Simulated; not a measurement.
# How the atoms of Be₂C vibrate

Be₂C (space group Fm3̄m, No. 225). The arrows show how the atoms move in one of the vibrations at the zone centre; half a period later all arrows turn round. Modes computed with PBE in Quantum ESPRESSO and phonopy from the forces in 2 × 2 × 2 supercells with displaced atoms, at the computed lattice constants.

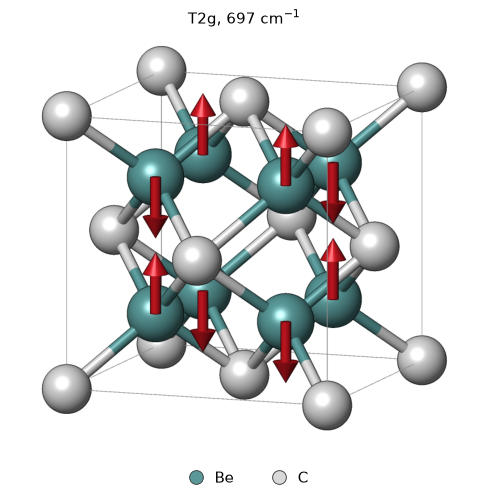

The T2g mode at 697 cm⁻¹ is threefold, so the motion can also point elsewhere; in it the C atom stays at rest and the Be atoms move.

Measured cost of this study's runs, whether or not they are used above (PBE, Be2C, cutoff 60 Ry), on shared hosts:

| program | run | atoms | k-mesh | supercell | hardware | runs | wall time |
| --- | --- | --- | --- | --- | --- | --- | --- |
| Quantum ESPRESSO's pw.x | SCF | 3 | 8×8×8 | – | 8 MPI ranks of Arm Neoverse N1 | 1 | 4 s |
| Quantum ESPRESSO's pw.x | cell relaxation | 3 | 12×12×12 | – | 8 MPI ranks of Arm Neoverse N1 | 1 | 22 s |
| Quantum ESPRESSO's pw.x | SCF | 3 | 12×12×12 | – | 8 MPI ranks of Arm Neoverse N1 | 1 | 8.5 s |
| Quantum ESPRESSO's ph.x | phonons by linear response | 3 | 12×12×12 | – | 8 MPI ranks of Arm Neoverse N1 | 1 | 2.3 min |
| Quantum ESPRESSO's pw.x | SCF | 24 in the unit cell | 4×4×4 | 2×2×2 | 4 MPI ranks of Arm Neoverse N1 | 2 | 3.5 to 4.5 min each |

Each time is that of one step. Some steps read the files of earlier runs, which need not all be listed here.

[This study's Quantum ESPRESSO runs used version 7.5.]
